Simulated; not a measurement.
## NbW: single-point calculation

NbW (2 atoms in the cell), computed with DFT, PBE, PAW with the program's default frozen-core files, scalar-relativistic, spin-polarised.

The structure derives from a Materials Project entry. It belongs to a series of runs on one base structure; here: field of 600 T on the spins, PAW files.

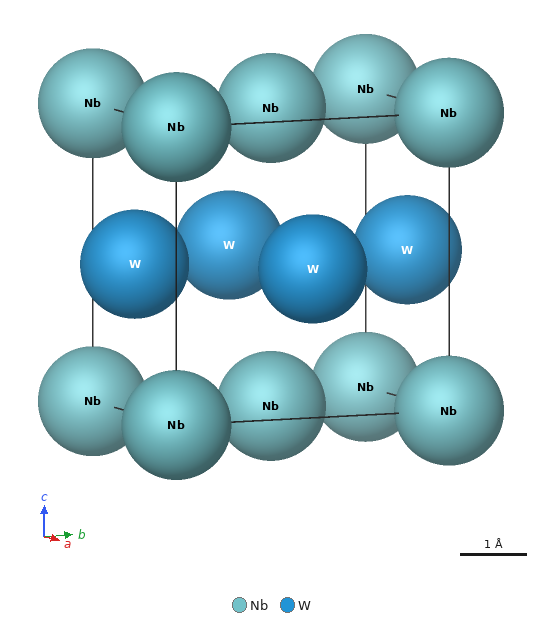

Figure 1. The structure (spheres-only view of the cell 2 times as large as that of the calculation, set on its symmetry axes, seen slightly off an axis).

**The input**
```yaml
crystal:
  lattice:
    - [1.61742925, -2.2736268592, 0.0]
    - [1.61742925, 2.2736268592, 0.0]
    - [0.0, 0.0, 4.5984946638]
  atoms:
    - { symbol: Nb, position: [0.0, 0.0, 0.0], spin: 0.05 }
    - { symbol: W, position: [0.5, 0.5, 0.5], spin: 0.05 }
magnetization:
  spin_polarized: true
  magnetic_field: 600
kpoints:
  mp_grid: { grid: [12, 12, 7] }
scf:
  occupations: { method: fermi_dirac, width: 0.1 }
  convergence: { dr2_threshold: 1.0e-10 }
  lower_state_search: "off"
hamiltonian:
  xc: pbe
  pseudopotentials: { kind: paw }
output:
  forces: true
  stress: true
  eigenvalues: true
```

Launch command:
```bash
dft run input.yaml --threads 1 --pin off --max-ram 3072MiB --backend cpu --events-out ev --progress --plain --runs-dir out
```

**What the program printed**
```
Engine: dft, aarch64-unknown-linux-gnu
Pseudopotentials: kind: paw
Pseudopotential: Nb, paw, valence charge 13, recommended cutoff 420 eV (normal), Nb.paw
Pseudopotential: W, paw, valence charge 14, recommended cutoff 420 eV (normal), W.paw
Functional definition: PBE
  parameter kappa = 0.804
  parameter beta = 0.06672455060314922
  exchange = pbe_x(kappa = kappa, mu = beta*pi^2/3)
  correlation = pbe_c(beta = beta)
Crystal: 2 atoms, lattice volume = 33.821 Å³
Basis set: ecut = 420 eV, 649 PW (Γ), exchange–correlation on 40×40×64 points (8 copies of the dense FFT grid, shifted against one another)
Bands: 18, of which v1, the nominal top of the filled ones, is band 14 counted from 1 (13 counted from 0)
Symmetry: 8 space group operations
Space group: Cmmm (ITA 65), of the structure as read, at distance tolerance 3.2e-5 Å
Magnetic group: BNS 65.481 (UNI 579), of the structure as read, at distance tolerance 3.2e-5 Å
k-points: 172 of 1008
Non-local potential: Nb, projectors of the file, l = 0: 3, l = 1: 2, l = 2: 2, l = 3: 1
Non-local potential: W, projectors of the file, l = 0: 3, l = 1: 2, l = 2: 2, l = 3: 1
PAW form: soft (Blöchl's): semilocal exchange-correlation on the pseudo side does not see the compensation charge
PAW one-centre angular grid: Nb, 590 points (default); XC on 64 Gauss nodes
PAW one-centre angular grid: W, 590 points (default); XC on 64 Gauss nodes
Initial density: superposition of atomic densities (chi_scale 0.1, normalization cell, long waves kept (reshape's long-wave potential 0.00 eV rms))
Starting moments: Σ|m| = 0.1 μB on 2 of 2 sites
Magnetic field: 600 T along the axis of the moments, on the spin alone (34.7303 meV per μB along it)
Initial wavefunctions: pseudopotential atomic-orbital guess
Functional: x = pbe(κ = 0.804, μ = 0.2195149727645171), c = pbe(β = 0.06672455060314922)
SCF iter   1: F=—  HF=-14938.762245 eV  |F-HF|=—  |Δ(HF+E_count)|=         —  Δρ=5.14e-2 (↑5.14e-2 ↓5.01e-2)  dr2=9.16e0  dr2_m=9.19e-4  M=0.063 μB ∫|m|=0.063 μB  β_m=0.30  ethr=3.10e-3  ⟨swp⟩=5.1  Hψ=25686  notcnv=0
preconditioner: auto → none  [metal: Δε(μ)=0.001 eV  Ē_g=5.439 eV  σ=0.100 eV  W_gap=0.00  n_scr=6 (ndim 8)  ℏωp=21.2 eV  f_vac=0.000  D(μ)=1.33/eV (n_scr^D=6)  sad-step TF]
SCF iter   2: F=—  HF=-14937.739567 eV  |F-HF|=—  |Δ(HF+E_count)|=    1.02e0  Δρ=3.17e-2 (↑3.17e-2 ↓3.03e-2)  dr2=2.60e0  dr2_m=4.90e-4  M=0.060 μB ∫|m|=0.060 μB  β_m=0.30  ethr=3.10e-3  ⟨swp⟩=2.1  Hψ=10763  notcnv=0  defer=10
SCF iter   3: F=—  HF=-14937.257846 eV  |F-HF|=—  |Δ(HF+E_count)|=   4.82e-1  Δρ=1.12e-2 (↑1.12e-2 ↓1.05e-2)  dr2=2.32e-1  dr2_m=2.73e-4  M=0.055 μB ∫|m|=0.055 μB  β_m=0.30  ethr=3.10e-3  ⟨swp⟩=3.0  Hψ=13079  notcnv=0  defer=10
SCF iter   4: F=—  HF=-14937.228052 eV  |F-HF|=—  |Δ(HF+E_count)|=   2.98e-2  Δρ=4.54e-3 (↑4.11e-3 ↓4.54e-3)  dr2=1.36e-2  dr2_m=1.44e-4  M=0.054 μB ∫|m|=0.054 μB  β_m=0.30  ethr=8.60e-4  ⟨swp⟩=2.5  Hψ=10457  notcnv=0  defer=8
SCF iter   5: F=—  HF=-14937.231816 eV  |F-HF|=—  |Δ(HF+E_count)|=   3.76e-3  Δρ=1.41e-3 (↑1.41e-3 ↓1.37e-3)  dr2=2.33e-3  dr2_m=7.73e-5  M=0.053 μB ∫|m|=0.053 μB  β_m=0.30  ethr=5.04e-5  ⟨swp⟩=2.0  Hψ=11493  notcnv=0  defer=8
SCF iter   6: F=—  HF=-14937.231727 eV  |F-HF|=—  |Δ(HF+E_count)|=   8.83e-5  Δρ=8.26e-4 (↑5.88e-4 ↓8.26e-4)  dr2=2.84e-4  dr2_m=4.05e-5  M=0.053 μB ∫|m|=0.053 μB  β_m=0.30  ethr=8.62e-6  ⟨swp⟩=2.2  Hψ=8235  notcnv=0  defer=8
SCF iter   7: F=—  HF=-14937.231960 eV  |F-HF|=—  |Δ(HF+E_count)|=   2.33e-4  Δρ=3.19e-4 (↑3.19e-4 ↓2.68e-4)  dr2=9.90e-6  dr2_m=2.14e-5  M=0.052 μB ∫|m|=0.052 μB  β_m=0.30  ethr=1.05e-6  ⟨swp⟩=2.1  Hψ=10275  notcnv=0  defer=8
Mixer restart at iter 7: flushing history
spin-set hold released at iteration 7 (site moments contracting): the magnetisation degrees of freedom join the quasi-Newton model from the next iteration; the mixer history was flushed
SCF iter   8: F=—  HF=-14937.231967 eV  |F-HF|=—  |Δ(HF+E_count)|=   6.95e-6  Δρ=2.17e-4 (↑2.17e-4 ↓2.11e-4)  dr2=8.87e-6  dr2_m=1.13e-5  M=0.052 μB ∫|m|=0.052 μB  β_m=0.51  ethr=3.67e-8  ⟨swp⟩=2.1  Hψ=7951  notcnv=0  defer=8
SCF iter   9: F=—  HF=-14937.231978 eV  |F-HF|=—  |Δ(HF+E_count)|=   1.08e-5  Δρ=1.54e-4 (↑1.54e-4 ↓1.34e-4)  dr2=4.51e-5  dr2_m=3.30e-6  M=0.052 μB ∫|m|=0.052 μB  β_m=0.46  ethr=3.29e-8  ⟨swp⟩=2.0  Hψ=8527  notcnv=0  defer=8
SCF iter  10: F=—  HF=-14937.231976 eV  |F-HF|=—  |Δ(HF+E_count)|=   2.16e-6  Δρ=1.89e-5 (↑1.32e-5 ↓1.89e-5)  dr2=8.15e-8  dr2_m=6.39e-8  M=0.052 μB ∫|m|=0.052 μB  β_m=0.53  ethr=3.29e-8  ⟨swp⟩=2.0  Hψ=8101  notcnv=0  defer=8
SCF iter  11: F=—  HF=-14937.231976 eV  |F-HF|=—  |Δ(HF+E_count)|=   2.50e-7  Δρ=6.93e-6 (↑6.93e-6 ↓4.85e-6)  dr2=3.52e-9  dr2_m=9.50e-9  M=0.052 μB ∫|m|=0.052 μB  β_m=0.76  ethr=3.02e-10  ⟨swp⟩=2.0  Hψ=10364  notcnv=0  defer=8
SCF iter  12: F=—  HF=-14937.231976 eV  |F-HF|=—  |Δ(HF+E_count)|=   1.84e-8  Δρ=1.77e-6 (↑1.60e-6 ↓1.77e-6)  dr2=2.01e-10  dr2_m=8.40e-10  M=0.052 μB ∫|m|=0.052 μB  β_m=0.88  ethr=1.30e-11  ⟨swp⟩=2.0  Hψ=10632  notcnv=0  defer=8
SCF iter  13: F=—  HF=-14937.231976 eV  |F-HF|=—  |Δ(HF+E_count)|=   1.50e-9  Δρ=4.50e-7 (↑4.50e-7 ↓4.50e-7)  dr2=1.04e-10  dr2_m=4.99e-11  M=0.052 μB ∫|m|=0.052 μB  β_m=0.88  ethr=1.00e-12  ⟨swp⟩=5.1  Hψ=21049  notcnv=0
iter 14 did not close the SCF: its close was put off for a magnetic moment that had not settled (scf_convergence_deferred on its scf_iter line)
SCF iter  14: F=-14937.231976 eV  HF=-14937.231976 eV  |F-HF|=5.46e-12  |Δ(HF+E_count)|=  3.64e-11  Δρ=1.80e-7 (↑9.23e-8 ↓1.80e-7)  dr2=1.69e-11  dr2_m=3.07e-12  M=0.052 μB ∫|m|=0.052 μB  β_m=0.82  ethr=1.00e-12  ⟨swp⟩=4.0  Hψ=18722  notcnv=0
SCF iter  15: F=-14937.231976 eV  HF=-14937.231976 eV  |F-HF|=0.00e0  |Δ(HF+E_count)|=    0.00e0  Δρ=2.75e-8 (↑2.42e-8 ↓2.75e-8)  dr2=1.25e-13  dr2_m=1.85e-13  M=0.052 μB ∫|m|=0.052 μB  ethr=1.00e-12  ⟨swp⟩=2.2  Hψ=18282  notcnv=0
SCF 1 converged in 15 iterations: F = -14937.231976 eV  dr2 = 1.25e-13
  greatest PAW one-centre occupation: 1.000 electrons in one spin orbital (limit 2), on the W atom at site 1 (counted from 0), in its partial waves of l = 0
```

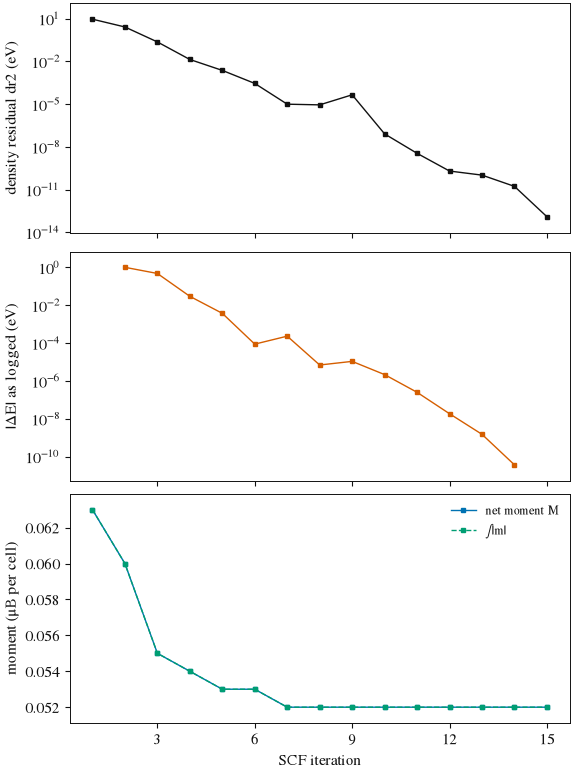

Figure 2. Convergence of the self-consistent field: density residual dr2, size of the energy change and magnetic moment against the SCF iteration. The residual comes down, with one marked jump up, by a factor of about 5, at step 9. The net moment stays at 0.1 μB per cell.

```
SCF converged after 15 iterations
Magnetization: 0.0518 μB (13.5259 up, 13.4741 down)
Absolute magnetization: 0.0518 μB (∫|ρ↑−ρ↓|, with the PAW one-centre terms)
Spin contamination: 0.0000 ħ² per cell (⟨S²⟩ above its minimum at these occupations)
Per-site moments (μB) at R_I (Å): [(0.018644712664517112, 1.150975272580307), (0.014230423503891804, 1.150975272580307)]
Free energy (F): -14937.231976 eV
Harris-Foulkes:  -14937.231976 eV  (|F-HF|=0.00e0)
Internal energy: -14937.191704 eV  (E = F + TS)
E sigma→0 (E₀):  -14937.211840 eV
Entropy (-TS):   -0.040272 eV (-20.136 meV/atom)
Fermi energy:    19.796838 eV
--- Per-component energies (eV) ---
  E_band       = -153.589415
  E_kinetic    = 844.919642
  E_local      = -1304.077737  (includes V_loc(G=0)·N_el)
  E_nonlocal   = 120.431980
  E_hartree    = 434.832839
  E_xc         = -442.661634
  E_vxc        = -452.030586  (∫ρ·V_xc dr)
  E_paw        = -11635.805402  (= ΣΔE_a)
  E_vpaw       = -232.496534  (= ΣTr[D̂ρ^β])
  E_aug_tail   = -0.000055  (compensation charges beyond the density's cutoff)
  E_zeeman     = -0.001797  (= −μ_B·B·M)
  E_ewald      = -2954.829539
  E_smearing   = -0.040272  (= −TS)
  E_closure    = 0.000000  (closes the sum)
  Σ components = -14937.231976   (vs F -14937.231976, Δ=0.00e0)
--- Forces (eV/Å), atoms counted from 1 ---
  atom   1  Nb     0.00000000     0.00000000     0.00000000
  atom   2  W     -0.00000000     0.00000000     0.00000000
  max |Σ_I F_I| component: 1.26e-29 eV/Å
--- Stress (GPa, compression-positive) ---
        0.266139       0.000000       0.000000
        0.000000       1.067213       0.000000
        0.000000       0.000000       0.672738
  P = ⅓ Tr σ = 0.6687 GPa (6.687 kbar)
--- Band table (eV; the first three rows and the last of 344) ---
  k-point 0 ↑: bands = ["-53.6782", "-34.5031", "-18.0032", "-17.6164", "-17.4201", "-10.5728", "-10.0425", "-9.8113", "12.1209", "15.2648", "17.3526", "19.5925", "19.6298", "19.6966", "21.4872", "22.5482", "22.6861", "23.1397"]
  k-point 1 ↑: bands = ["-53.6782", "-34.5036", "-17.9951", "-17.6159", "-17.4201", "-10.5911", "-10.0445", "-9.8113", "12.3270", "15.3279", "17.4295", "19.4660", "19.5857", "19.9097", "20.8848", "22.4486", "22.6820", "23.0903"]
  k-point 2 ↑: bands = ["-53.6781", "-34.5047", "-17.9769", "-17.6148", "-17.4201", "-10.6323", "-10.0491", "-9.8112", "12.8741", "15.4435", "17.6435", "19.1439", "19.3766", "19.8346", "20.5332", "22.1537", "22.6784", "22.9177"]
  k-point 171 ↓: bands = ["-53.5087", "-34.1447", "-18.2657", "-17.9248", "-17.7215", "-11.1348", "-10.5511", "-10.2956", "15.9826", "16.5331", "16.8909", "18.0185", "19.4749", "20.6908", "20.9986", "21.7784", "25.6905", "26.2946"]
```

**Key numbers**

| quantity | value |
| --- | --- |
| outcome | converged |
| space group (tolerance 0.01 Å) | Cmmm (65) |
| electrons treated | 27 |
| free energy | −14937.2320 eV |
| Fermi energy | 19.797 eV |
| net moment of the cell | 0.05 μB |
| integrated absolute moment | 0.05 μB |
| pressure | 0.67 GPa |
| largest force (length of the vector) | under 0.001 eV/Å |
| hardware | 1 thread of Arm Neoverse V1, 24 GiB of memory available, shared host |
| wall time | 18 s |
| peak memory | 0.43 GiB |

**Notes**

Spin–orbit coupling is left out, which matters for W.
